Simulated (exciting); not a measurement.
Two BSE runs for the S K edge of Ag3SI, space group Pm-3m. Run A: exciting, all-electron LAPW+lo, LDA, exchange and screened direct term (singlet BSE), 3×3×3 shifted k points, 40 conduction bands, |G+q| up to 3 bohr⁻¹, full RPA screening with nempty = 72, Lorentzian half width 0.45 eV. Run B has a fault in its input.

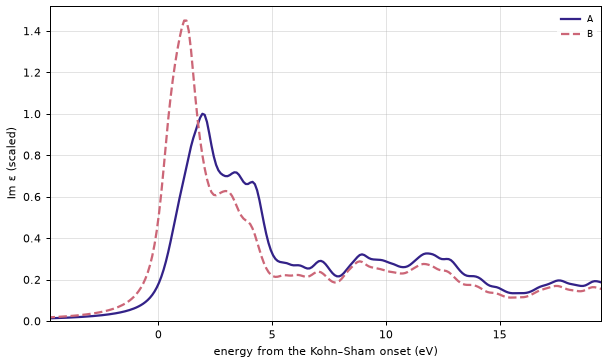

Energy from the Kohn–Sham onset, core level to the lowest empty state found on the meshes used; one zero for both, scaled to A's maximum.

**Question.** What most likely went wrong in run B?

Far too few empty states in the screening (empty states in the screening from 72 to 3). Against run A the r.m.s. difference is 50 %. Moving the earlier curve by -0.8 eV leaves 27 %. The highest maximum lies at 1.1 eV (1.45), against 1.9 eV (1.00). The first bright state moves from 0.24 to 0.10 eV. Too few states underscreen, so the attraction is too strong. Other settings could leave a like mark; this is the change that was made.

Measured cost of this study's runs, whether or not they are used above (exciting, LDA, LAPW, Ag3SI, 5 atoms, k-mesh 3×3×3), all on 4 MPI ranks of Arm Neoverse V2, shared host:

| run | empty bands | runs | wall time |
| --- | --- | --- | --- |
| SCF | – | 2 | 33 s each |
| core-level BSE | 40 | 1 | 10 min |
| core-level BSE, from stored matrix elements (altered settings) | 40 | 1 | 2.2 min |

Each time is that of one step. Some steps read the files of earlier runs, which need not all be listed here.

[Hosts, paths, dates, database ids (printed as entryN), source tags and the programs' standing remarks are cut or masked in the printed files.]
